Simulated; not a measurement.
# MgCr₂S₄: which moments are parallel?

MgCr₂S₄ (space group P3̄m1, No. 164). Collinear spins, PBEsol. Red arrows stand for moments up, blue ones for moments down; the arrows' direction in space is only a way to draw them. Other atoms are drawn small. Thin lines mark a cell that repeats in the calculation.

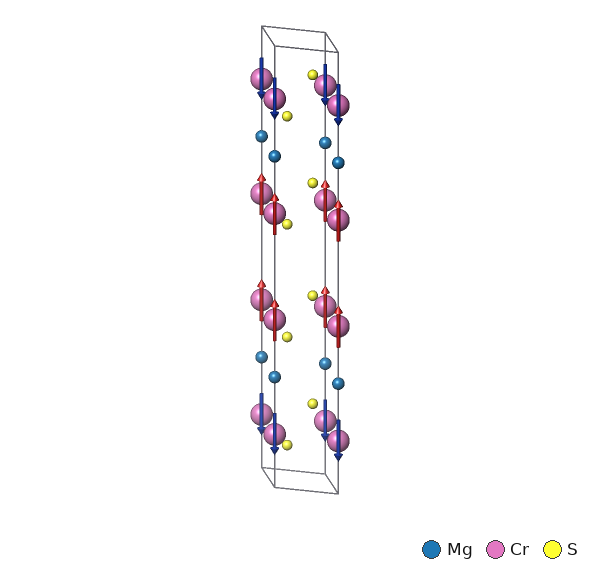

The Cr atoms carry 2.67 μB each, as the program attributes them to the atoms. Counted once each, as many moments point up as down, so the order is antiferromagnetic; the picture shows some atoms more than once. Seen from any one Cr atom, all six Cr at 3.51 Å are parallel; the one Cr at 5.81 Å is parallel; all six Cr at 6.08 Å are parallel; the one Cr at 6.27 Å is antiparallel. One run doesn't tell whether another order has a lower energy.

Run time: 7 s on 4 threads of Arm Neoverse V1, shared host (SCF, PBEsol, spin-polarised, MgCr2S4, 14 atoms, k-mesh 8×8×1, cutoff 420 eV).
